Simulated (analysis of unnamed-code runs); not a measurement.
# Charge states of V_N(2) in Be₃N₂

An N vacancy (V_N(2)) in Be₃N₂ (P6₃/mmc), in a supercell of 120 atoms. The total energies were computed with PBEsol in GPAW. The number in brackets tells inequivalent sites apart, in the order of the run's input. Zero on the horizontal axis is the valence edge.

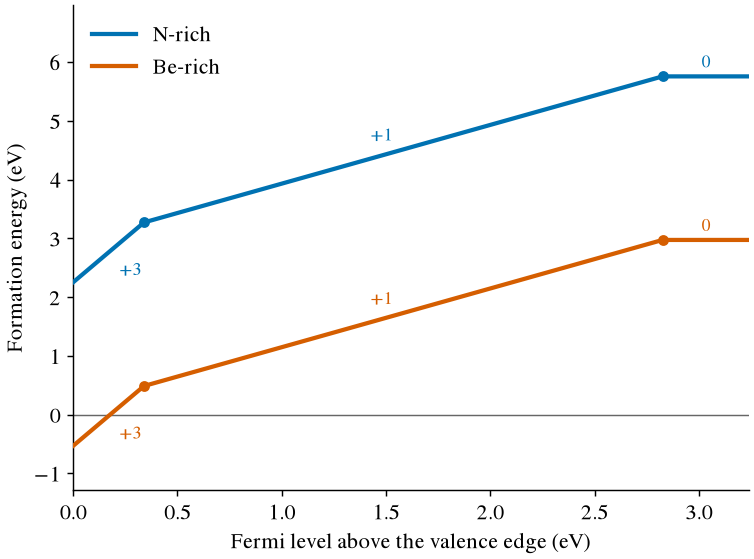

As the Fermi level rises through the gap, the lowest state goes +3 → +1 → 0. The transition levels are ε(+3/+1) = 0.34 eV and ε(+1/0) = 2.83 eV above the valence edge. +2 is never the lowest state: the defect goes from +3 straight to +1, which is called negative-U behaviour. Going from N-rich to Be-rich conditions lowers all formation energies by 2.78 eV and leaves the transition levels where they are. Under Be-rich conditions the energy falls below zero for some positions of the Fermi level, where the crystal would take up the defect by itself. Each limit is set by that element alone; where another compound of these elements is stable, the true range is narrower. Charge states from +3 to 0 were run. Charged states carry corrections for the periodic images and the potential's zero, of up to 0.65 eV. PBEsol gives a gap of 3.24 eV, probably less than the measured one, and it can misplace deep levels by several tenths of an eV. The host's structure is taken as given; whether Be₃N₂ has it at room conditions isn't tested.

Wall times in the study that this comes from, which may hold more runs than are used here, on shared hosts:

| program | run | level | formula | atoms | charge | k-mesh | cutoff | hardware | wall time |
| --- | --- | --- | --- | --- | --- | --- | --- | --- | --- |
| unnamed code | relaxation of atoms | PBEsol | Be72N47 | 119 | +1 | 1×1×1 | 420 eV | 2 threads of Arm Neoverse V1 | 3.6 min |
| unnamed code | relaxation of atoms | PBEsol, spin-polarised | Be72N47 | 119 | 0 | 1×1×1 | 420 eV | 2 threads of Arm Neoverse V1 | 6 min |
| unnamed code | relaxation of atoms | PBEsol | Be72N47 | 119 | +3 | 1×1×1 | 420 eV | 2 threads of Arm Neoverse V1 | 5 min |
| unnamed code | relaxation of atoms | PBEsol, spin-polarised | Be72N47 | 119 | +2 | 1×1×1 | 420 eV | 2 threads of Arm Neoverse V1 | 9.4 min |
